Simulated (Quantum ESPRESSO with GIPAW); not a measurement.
# Why S(1) and S(2) differ in the NMR of SnS₂

SnS₂ (space group P6₃mc, No. 186). Shieldings were computed by the GIPAW method with PBEsol in Quantum ESPRESSO, after the atoms had been relaxed in the given cell. The method adds up four parts: the currents of the core electrons, of the valence electrons as smooth waves, and two corrections for what these waves miss close to the nucleus, one diamagnetic and one paramagnetic.

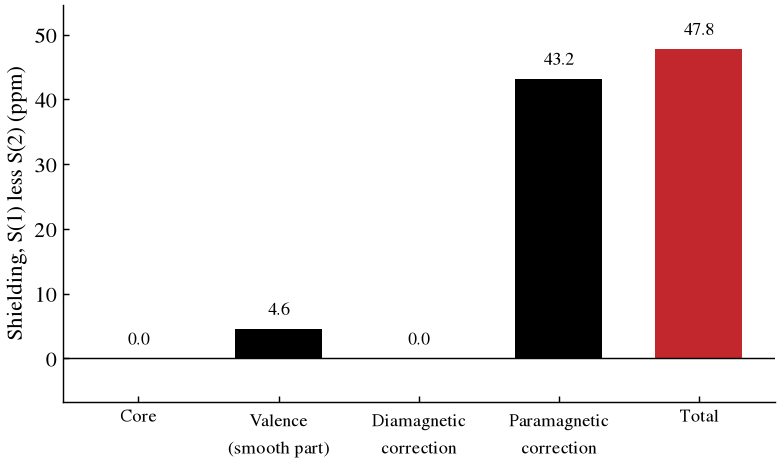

| site | neighbours | core | valence | diamagnetic corr. | paramagnetic corr. | shielding (ppm) |
| --- | --- | --- | --- | --- | --- | --- |
| S(2) | three Sn at 2.58 Å | 978.8 | −50.3 | −5.7 | −1210.5 | −287.7 |
| S(1) | three Sn at 2.58 Å | 978.8 | −45.7 | −5.7 | −1167.3 | −239.8 |

S(1) is shielded by 47.8 ppm more than S(2). Most of this, 43.2 ppm, comes from the paramagnetic correction. The core part is that of the free atom and so the same on both. The paramagnetic part depends on how easily the field mixes filled with empty states around the atom, which is where neighbours and bonds tell. No spin–orbit coupling is included, which matters for Sn and for light atoms bound to it. SnS₂ normally takes another structure (P3̄m1).

Measured cost of this study's runs, whether or not they are used above (PBEsol, SnS2, 6 atoms, k-mesh 14×14×4, cutoff 55 Ry), all on 4 MPI ranks of Arm Neoverse V1, shared host:

| program | run | wall time |
| --- | --- | --- |
| Quantum ESPRESSO's pw.x | SCF | 2 min |
| Quantum ESPRESSO's gipaw.x | NMR shieldings | 35 min |

Each time is that of one step. Some steps read the files of earlier runs, which need not all be listed here.

[This study's Quantum ESPRESSO runs used a patched development version (8.0dev).]
